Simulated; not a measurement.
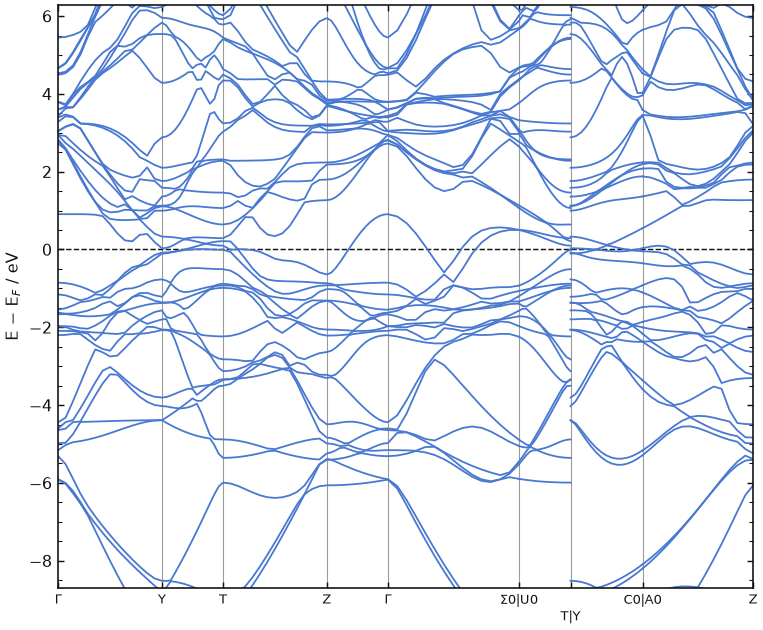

Band structure of TiGe$_{6}$Mo$_{2}$, space group Fmmm (No. 69), 9 atoms in the cell. Computed with an electronic-structure code: DFT PBE, scalar-relativistic, plane waves, PAW, no spin polarisation, 10×10×10 k mesh. Energies are counted from the Fermi level.

A metal: bands cross the Fermi level along this path. The last band that the electron count would fill rises to 0.50 eV above the Fermi level at Σ0, leaving holes there, and the next band dips to 0.64 eV below it at Z, holding electrons: an overlap of 1.15 eV. At Z the nearest levels lie 0.64 eV below and 1.27 eV above the Fermi level.

The structure is an invented one, so it need not be a known or stable phase.

Cost: the PBE single point behind this (9 atoms in its input) took 3.2 min (wall time) on one thread of AMD EPYC 9R45 (Zen 5), with a peak memory of 2.2 GiB. The host was shared, and the program was a development build.
